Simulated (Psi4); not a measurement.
**C2H5F (SMILES CCF) at BHLYP/aug-cc-pVDZ**

What is the energy change on altering one bond length of C2H5F at BHLYP/aug-cc-pVDZ? 

The results are computed with Psi4 1.11.

1 further run of the same task is left out (set aside as unsound or not needed).

**Measured values to compare with.**

From NIST CCCBDB, for the gas: dipole moment 1.96 D.

The results are compared with them further down.

## (1) The molecule

C2H5F: 8 atoms, total charge 0, spin state singlet. SMILES: `CCF`. Geometry: relaxed at PBE0-D4/def2-TZVP.

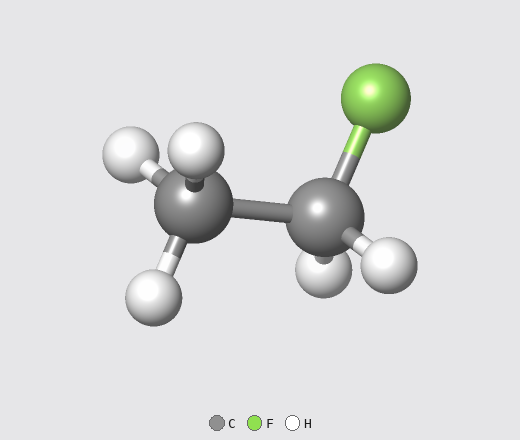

Viewed from a chosen angle; carbon grey, fluorine green, hydrogen white.

## (2) Energy and gradient at BHLYP/aug-cc-pVDZ

Contents of c2h5f.xyz:

```xyz
8
C2H5F
C     -0.431700     0.566900    -0.264600
C      0.378400    -0.599100     0.230500
F      1.663300    -0.186400     0.546500
H     -1.443900     0.237400    -0.512600
H      0.018600     0.998500    -1.160400
H     -0.500300     1.343000     0.499800
H      0.464000    -1.381500    -0.529800
H     -0.056300    -1.036000     1.134800
```

Contents of run.py:

```python
import psi4

psi4.set_memory('1600 MB')
psi4.set_num_threads(1)
psi4.set_output_file('c2h5f.out', False)

with open('c2h5f.xyz') as f:
    atoms = ''.join(f.readlines()[2:])
geom = psi4.geometry('0 1\n' + atoms + 'symmetry c1\nno_reorient\nno_com')

psi4.set_options({
    'basis': 'aug-cc-pVDZ',
    'reference': 'rks',
    'puream': True,
    'e_convergence': 1e-09,
    'd_convergence': 1e-08,
    'scf_type': 'pk',
    'dft_radial_points': 99,
    'dft_spherical_points': 590,
})

E, wfn = psi4.gradient('bhhlyp', return_wfn=True)
psi4.oeprop(wfn, 'QUADRUPOLE', 'DIPOLE', 'MULLIKEN_CHARGES', title='BHHLYP')
print('gradient / Eh bohr^-1')
print(E.np.round(6))
print(f'energy = {wfn.energy():.10f} Eh')
```

Run with:

```console
python run.py
```

c2h5f.out:

```text
[...]
  Running in c1 symmetry.
[...]
  Nuclear repulsion =   79.415969119109732
[...]
  Multiplicity = 1
[...]
  Nalpha       = 13
  Nbeta        = 13
[...]
    Number of basis functions: 114
[...]
   @RKS iter   1:  -178.81306734235048   -4.33000e-01   5.14350e-03 DIIS/ADIIS
[...]
   @RKS iter  10:  -178.99163071040977   -2.18279e-11   6.33910e-09 DIIS
[...]
    Orbital Energies [Eh]
    ---------------------
    Doubly Occupied:
       1A    -25.305955     2A    -10.671432     3A    -10.594296
       4A     -1.351826     5A     -0.879962     6A     -0.729494
       7A     -0.583272     8A     -0.581326     9A     -0.538664
      10A     -0.476082    11A     -0.462539    12A     -0.416396
      13A     -0.404761
[...]
  @RKS Final Energy:  -178.99163071040977
   => Energetics <=
    Nuclear Repulsion Energy =             79.4159691191097323
    One-Electron Energy =                -402.1916838941256174
    Two-Electron Energy =                 155.7872046706160347
    DFT Exchange-Correlation Energy =     -12.0031206060099080
    Empirical Dispersion Energy =           0.0000000000000000
    VV10 Nonlocal Energy =                  0.0000000000000000
    Total Energy =                       -178.9916307104097655
[...]
  -Total Gradient:
     Atom            X                  Y                   Z
    ------   -----------------  -----------------  -----------------
       1        0.000220872115    -0.002137154181     0.000570468951
       2        0.005264017480     0.004168151772     0.000739084040
       3       -0.002221410350    -0.000621288239    -0.000559925033
       4       -0.000761809304     0.000295590858    -0.000300050790
       5        0.000172498772     0.000310466296    -0.000550819698
       6       -0.000123836545     0.000478478288     0.000359023427
       7       -0.000880356641    -0.001501427104    -0.001374185394
       8       -0.001663645393    -0.000984946958     0.001116752995
[...]
 Multipole Moments:
 ------------------------------------------------------------------------------------
     Multipole            Electronic (a.u.)      Nuclear  (a.u.)        Total (a.u.)
 ------------------------------------------------------------------------------------
 L = 1.  Multiply by 2.5417464519 to convert [e a0] to [Debye]
 Dipole X            :        -25.5735093           24.8158835           -0.7576258
 Dipole Y            :          3.0726614           -3.2302978           -0.1576364
 Dipole Z            :         -8.0383330            7.8342376           -0.2040954
 Magnitude           :                                                    0.8003131
 L = 2.  Multiply by 1.3450342976 to convert [e a0^2] to [Debye ang]
 Quadrupole XX       :       -122.0307989          105.0977580          -16.9330409
 Quadrupole XY       :         25.7753720          -25.7035782            0.0717938
[...]
  Mulliken Charges: (a.u.)
   Center  Symbol    Alpha    Beta     Spin     Total
       1     C     2.73057  2.73057  0.00000  0.53886
       2     C     2.48695  2.48695  0.00000  1.02610
       3     F     4.75095  4.75095  0.00000 -0.50189
       4     H     0.57474  0.57474  0.00000 -0.14949
       5     H     0.58703  0.58703  0.00000 -0.17406
       6     H     0.58712  0.58712  0.00000 -0.17424
       7     H     0.64134  0.64134  0.00000 -0.28267
       8     H     0.64130  0.64130  0.00000 -0.28260
   Total alpha = 13.00000, Total beta = 13.00000, Total charge =  0.00000
```

On the terminal:

```text
gradient / Eh bohr^-1
[[ 0.000221 -0.002137  0.00057 ]
 [ 0.005264  0.004168  0.000739]
 [-0.002221 -0.000621 -0.00056 ]
 [-0.000762  0.000296 -0.0003  ]
 [ 0.000172  0.00031  -0.000551]
 [-0.000124  0.000478  0.000359]
 [-0.00088  -0.001501 -0.001374]
 [-0.001664 -0.000985  0.001117]]
energy = -178.9916307104 Eh
```

It took 25 s on 1 thread of AMD EPYC 9R45 (Zen 5), shared host; peak memory 0.7 GiB.

## (3) The distorted shape, same level

Contents of input.dat:

```
memory 1.6 GB

molecule molecule1 {
  0 1
  C
  C 1 R2
  F 2 R3 1 A3
  H 1 R4 2 A4 3 D4
  H 1 R5 4 A5 2 D5
  H 1 R6 4 A6 2 D6
  H 2 R7 3 A7 1 D7
  H 2 R8 7 A8 3 D8

  R2 = 1.503643
  R3 = 1.386054
  A3 = 110.09735
  R4 = 1.092988
  A4 = 109.86921
  D4 = -179.99878
  R5 = 1.6373
  A5 = 108.36247
  D5 = 121.14449
  R6 = 1.091487
  A6 = 108.36434
  D6 = -121.15127
  R7 = 1.094319
  A7 = 107.38351
  D7 = 121.66408
  R8 = 1.094351
  A8 = 108.64763
  D8 = -115.84888
  symmetry c1
  no_reorient
  no_com
}

set basis aug-cc-pVDZ
set puream true
set e_convergence 1e-09
set d_convergence 1e-08
set scf_type pk
set dft_radial_points 99
set dft_spherical_points 590

e, wfn = gradient('bhhlyp', return_wfn=True)
oeprop(wfn, 'MULLIKEN_CHARGES', 'QUADRUPOLE', 'LOWDIN_CHARGES', title='BHHLYP')
```

Run with:

```console
psi4 -i input.dat -o output.dat -n 1
```

output.dat:

```text
[...]
  Running in c1 symmetry.
[...]
  Nuclear repulsion =   77.849462459794182
[...]
  Multiplicity = 1
[...]
  Nalpha       = 13
  Nbeta        = 13
[...]
    Number of basis functions: 114
[...]
   @RKS iter   1:  -178.69799091701461   -4.91896e-01   5.28455e-03 ADIIS/DIIS
[...]
   @RKS iter  10:  -178.91249495752754   -4.80611e-11   9.90095e-09 DIIS
[...]
    Orbital Energies [Eh]
    ---------------------
    Doubly Occupied:
       1A    -25.309204     2A    -10.680149     3A    -10.640695
       4A     -1.355001     5A     -0.878068     6A     -0.721256
       7A     -0.586881     8A     -0.582324     9A     -0.540935
      10A     -0.476725    11A     -0.437436    12A     -0.421855
      13A     -0.365450
[...]
  @RKS Final Energy:  -178.91249495752754
   => Energetics <=
    Nuclear Repulsion Energy =             77.8494624597941822
    One-Electron Energy =                -398.9509825058441947
    Two-Electron Energy =                 154.1198040933334141
    DFT Exchange-Correlation Energy =     -11.9307790048109261
    Empirical Dispersion Energy =           0.0000000000000000
    VV10 Nonlocal Energy =                  0.0000000000000000
    Total Energy =                       -178.9124949575275423
[...]
  -Total Gradient:
     Atom            X                  Y                   Z
    ------   -----------------  -----------------  -----------------
       1        0.054542077593     0.030735475447     0.022621767452
       2        0.012569077077     0.002640371709     0.004079671478
       3       -0.001364053781    -0.000380729973    -0.001576561876
       4        0.007674647923     0.003774895976     0.002540932624
       5       -0.078328751358    -0.044586178906    -0.033920690612
       6        0.007842918315     0.005446544355     0.003374025666
       7       -0.002223593084     0.001464781524     0.000268565848
       8       -0.000712366773     0.000910951692     0.002613465919
[...]
 Multipole Moments:
 ------------------------------------------------------------------------------------
     Multipole            Electronic (a.u.)      Nuclear  (a.u.)        Total (a.u.)
 ------------------------------------------------------------------------------------
 L = 1.  Multiply by 2.5417464519 to convert [e a0] to [Debye]
 Dipole X            :          0.5612733           -0.3807398            0.1805335
 Dipole Y            :         -2.9880914            3.8036834            0.8155920
 Dipole Z            :          3.8593237           -4.0816354           -0.2223117
 Magnitude           :                                                    0.8644103
 L = 2.  Multiply by 1.3450342976 to convert [e a0^2] to [Debye ang]
 Quadrupole XX       :        -28.6148165           14.7457690          -13.8690475
 Quadrupole XY       :         -1.0932044            1.2776317            0.1844273
[...]
  Mulliken Charges: (a.u.)
   Center  Symbol    Alpha    Beta     Spin     Total
       1     C     2.94510  2.94510  0.00000  0.10980
       2     C     2.47699  2.47699  0.00000  1.04601
       3     F     4.74813  4.74813  0.00000 -0.49625
       4     H     0.57978  0.57978  0.00000 -0.15955
       5     H     0.38840  0.38840  0.00000  0.22319
       6     H     0.59164  0.59164  0.00000 -0.18327
       7     H     0.63235  0.63235  0.00000 -0.26470
       8     H     0.63761  0.63761  0.00000 -0.27522
   Total alpha = 13.00000, Total beta = 13.00000, Total charge = -0.00000
[...]
```

It took 25 s on 1 thread of AMD EPYC 9R45 (Zen 5), shared host; peak memory 0.69 GiB.

## (4) Summary of results

Level: BHLYP/aug-cc-pVDZ.

```
                                                         quantity          value
                                        first shape: total energy  -178.99163 Eh
                                       first shape: dipole moment         2.03 D
                                         first shape: HOMO energy      -11.01 eV
                                         first shape: LUMO energy        0.22 eV
                                       first shape: HOMO–LUMO gap       11.24 eV
                            first shape: largest force on an atom     0.347 eV/Å
                                    distorted shape: total energy  -178.91249 Eh
                                   distorted shape: dipole moment         2.20 D
                                     distorted shape: HOMO energy       -9.94 eV
                                     distorted shape: LUMO energy       -0.06 eV
                                   distorted shape: HOMO–LUMO gap        9.88 eV
                        distorted shape: largest force on an atom     4.952 eV/Å
energy change with the C1–H5 bond stretched from 1.092 to 1.637 Å       2.153 eV
```

**Reading.** With the C1–H5 bond stretched from 1.092 to 1.637 Å the energy rises by 2.15 eV (50 kcal/mol). The first shape isn't relaxed at this level, so the change isn't measured from a minimum. The largest force (first shape) is 0.35 eV/Å: the shape isn't a stationary point for this species at this level. Mulliken charges (first shape) run from -0.50 on F3 to +1.03 on C2; in a basis this large or diffuse they mean little. The measured dipole moment is 1.96 D (NIST CCCBDB); the computed value is 0.07 D (4 %) too high.
